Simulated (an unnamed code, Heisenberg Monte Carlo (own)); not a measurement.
## EuF2: checking a spin model with pencil and paper

The couplings of EuF2 come from one DFT run. What ordering temperature do they give in mean field, and can the program's values be reproduced by hand?

Main program and level: unnamed code; PBE with U = 6 eV on Eu f; plane-wave spin-polarised DFT, collinear, PAW, exchange couplings from one run's states; PAW set soft_1.

Experimental background.

“Antiferromagnetic Order in the Rare Earth Halide Perovskites CsEuBr3 and CsEuCl3” (2022, arxiv:2207.14330) quotes from earlier work for EuF2, cubic fluorite (earlier literature): ordering temperature (Neel temperature) 1 K [literature value quoted for comparison].

The database entry behind the starting cell differs from later determinations by our own check (about 0.8 % short), so it need not match the best structure at ambient conditions.

### 1. Starting point

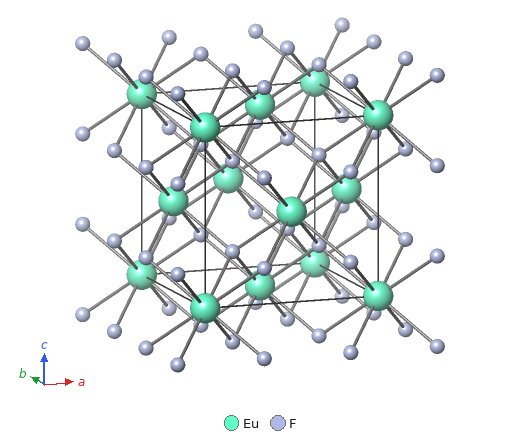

The starting structure, seen slightly off an axis (europium green, fluorine light blue). This picture shows the conventional cell, with its axes. Some periodic images of atoms are drawn too.

### 2. The couplings

input.yaml reads:

```yaml
crystal:
  lattice:
    - [0.0, 2.898, 2.898]
    - [5.796, 0.0, 5.796]
    - [5.796, 2.898, 2.898]
  atoms:
    - { symbol: Eu, position: [0.0, 0.0, 0.0], spin: 6.8 }
    - { symbol: Eu, position: [0.0, 0.5, 0.0], spin: -6.8 }
    - { symbol: F, position: [0.25, 0.0, 0.25] }
    - { symbol: F, position: [0.25, 0.5, 0.25] }
    - { symbol: F, position: [0.75, 0.0, 0.75] }
    - { symbol: F, position: [0.75, 0.5, 0.75] }
magnetization:
  spin_polarized: true
kpoints:
  mp_grid: { grid: [8, 4, 8] }
  band_path:
    path:
      - [0.0, 0.0, 0.0]
      - [0.0, 0.5, 0.0]
      - [0.5, 1.0, 0.5]
      - [0.0, 0.0, 0.0]
      - [0.0, 0.5, 0.5]
      - [0.0, 1.0, 0.5]
      - [0.5, 1.5, 1.0]
    npoints: 11
hamiltonian:
  xc: pbe
  hubbard:
    sites: [{ species: Eu, l: f, u_eff: 6.0 }]
    projectors: ortho-atomic
  pseudopotentials: { kind: paw, paw: { folder: soft_1 } }
scf:
  occupations: { method: fermi_dirac, width: 0.05 }
  lower_state_search: "off"
output:
  write_bands: true
  eigenstates:
    nscf_kmesh: { grid: [10, 5, 10] }
    top_band: c93
    exchange_couplings: { magnetic: [{ species: Eu }] }
checkpoint:
  read: ground.run
```

Launch:

```sh
dft run input.yaml --threads 4 --pin off --max-ram 8192MiB --backend cpu --events-out ev --progress --plain --runs-dir out
```

Numbers of over 12 decimals in the logs are rounded to 6 here.

The program printed:

```text
[...]
k-point 1 ↑: bands = [... 27 lower, 8.9553, 8.9684, 8.9844, 9.0735, 12.0589, 12.8733, 14.5415, 14.7581, ... 11 higher]
  k-point 2 ↑: bands = [... 27 lower, 8.9121, 8.9427, 8.9905, 9.0725, 13.0168, 13.2672, 14.5108, 14.7905, ... 11 higher]
  k-point 38 ↓: bands = [... 27 lower, 8.9263, 8.9263, 8.9446, 9.1641, 12.8603, 13.4358, 14.9733, 15.1988, ... 11 higher]
Occupation matrices written to <dir>
[key lines of the parts left out:]
SCF converged after 2 iterations
Magnetization: 0.0000 μB (31.0000 up, 31.0000 down)
Free energy (F): -20778.415050 eV
Fermi energy:    10.521335 eV
```

The job ended after 12 min (4 threads of Arm Neoverse V1, shared host; peak memory 3.6 GiB).

This run about the antiferromagnetic state, at constrained moments, gave the couplings below. The convention is E = −Σ J_ij e_i·e_j over ordered pairs of unit vectors, so every pair counts twice and J > 0 favours parallel moments. The Eu atoms that carry the moments see the same couplings, so one of them stands for all; s is +1 for neighbours whose moment is parallel in this state and −1 for opposed ones.

| distance (Å) | neighbours z | s | J (meV) |
| --- | --- | --- | --- |
| 4.10 | 4 | +1 | -0.00658 |
| 4.10 | 8 | -1 | -0.0819 |
| 5.80 | 6 | +1 | -0.00687 |

Shells beyond 5.80 Å are left out: from this cut on the running sum stays, over the next shells, within 2.5 % of the sum out to 10.8 Å, so closeness to the program's value is partly built in; the exercise shows the formula.

### 3. The molecular field

Replace the neighbours of one spin by their thermal mean, ⟨e_j⟩ = s_j m ẑ. Since each pair enters the energy twice, the spin feels E = −h e_z with h = 2 J₀ m and J₀ = Σ z s J. A classical unit vector in this field has m = L(h/k_BT), and the Langevin function starts as L(x) ≈ x/3. A solution with m ≠ 0 first appears where 2 J₀/(3 k_BT) = 1.

| distance (Å) | z × s × J | term (meV) | running J₀ (meV) | 2 J₀/3k_B (K) |
| --- | --- | --- | --- | --- |
| 4.10 | 4 × (+1) × (-0.00658) | -0.0263 | -0.0263 | -0.204 |
| 4.10 | 8 × (-1) × (-0.0819) | 0.655 | 0.629 | 4.87 |
| 5.80 | 6 × (+1) × (-0.00687) | -0.0412 | 0.588 | 4.55 |

With k_B = 0.08617 meV/K: T = 2 × 0.5877 / (3 × 0.08617) = 4.55 K. The program, summing all shells, gives 4.55 K.

### 4. A check against total energies

The energy of a collinear order is −Σ z s J a spin, with the signs s of that order. Summed by program over every pair out to 10.8 Å, against the free energies of self-consistent runs at a smearing of 0.05 eV (meV a magnetic atom, above «antiferro q=(0,1/2,1/2) +−»; q in fractions of the reciprocal vectors of the smallest cell):

| typed order | from the couplings | self-consistent | largest moment (μB) |
| --- | --- | --- | --- |
| antiferro q=(0,0,1/2) +− | 0.547 | 0.0330 | 6.78 |
| ferro + | 1.32 | 0.783 | 6.78 |

### 5. Outcome

| Item | Value |
| --- | --- |
| J₀ from the table | 0.588 meV |
| mean-field temperature by hand | 4.55 K |
| mean-field temperature of the program | 4.55 K |

The table gives J₀ = 0.588 meV and a mean-field temperature of 4.55 K, 0.14 % from the program's value. Summed by distance, the neighbours at 4.10 Å support the order most, with 0.629 meV. The negative terms, 2 of 3, work against the order and lower J₀ by 0.0675 meV together. The couplings miss the energies of the other orders by up to 1557 %; leaving out the last 1 Å of pairs moves the sums by under 0.01 meV. Fluctuations lower the estimate: 3.14 K by Tyablikov, 3.25 K by Monte Carlo (own code), smoothed heat-capacity peak and 3.53 K by its susceptibility peak, against 4.55 K in mean field. Possible causes of the miss against experiment: the U used is a customary value; the sums over empty bands are not converged.

To bear in mind: The temperatures are classical; the common factor (S+1)/S = 1.3 would raise each of them and widen every miss. On simple test lattices, Monte Carlo cells of this size put the heat-capacity peak about 5 % under the transition. This exercise is set only for crystals whose listed pairs give the program's mean-field value within 4 %, so that agreement is no test of the method. Temperatures are for classical spins of fixed length. Couplings of f moments are uncertain: rigid ones can be several times the constrained ones, and both can miss. Leaving out the upper third of the empty bands moves the rigid couplings of this run by 30 % of the largest, so the sums are far from converged. The cell is a database entry; whether it is the phase that this substance takes at low temperature was not checked, so the results belong to this structure alone. The program's own search for lower states was off in the run that this rests on. The 4f shell is half filled, so it carries no orbital moment to first order.

Comparison with the measured values:

```
                quantity  measured  mean field, by hand       Tyablikov  Monte Carlo (own code), smoothed heat-capacity peak  its susceptibility peak
ordering temperature (K)         1       4.5 (+354.7 %)  3.1 (+213.7 %)                                       3.2 (+224.6 %)           3.5 (+252.5 %)
```

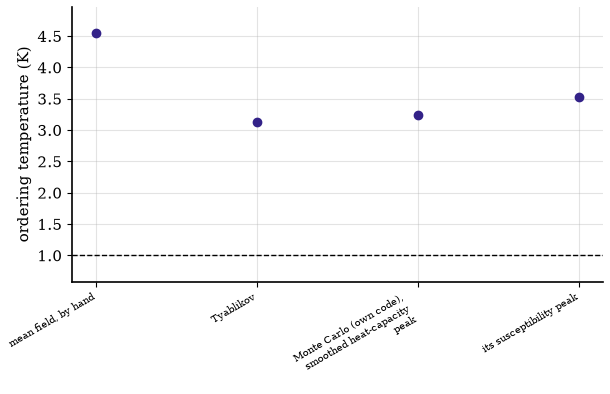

The ordering temperature by level; the dashed line is the measured value.

Measured values from arxiv:2207.14330 (2022).

**Verdict.** For the ordering temperature, of the levels listed nearest comes Tyablikov (+213.7 %, a clear miss) and farthest mean field, by hand (+354.7 %, a clear miss). No cell relaxation is part of this session. Limits of convergence are named above.

[Logs and program files are shortened in this print: banners, set-up blocks, solver, clock and traceback lines can be left out without a mark of their own.]

[Logs are printed without paths, hosts, clocks, repeated set-up lines and the standing remarks that a program may print on its own settings, such as how far it seeks lower states.]

[Hosts, paths, dates, database ids (printed as entryN), source tags and the programs' standing remarks are cut or masked in the printed files.]

[Where a cell is said to come from a database of computed structures, the database is the Materials Project.]
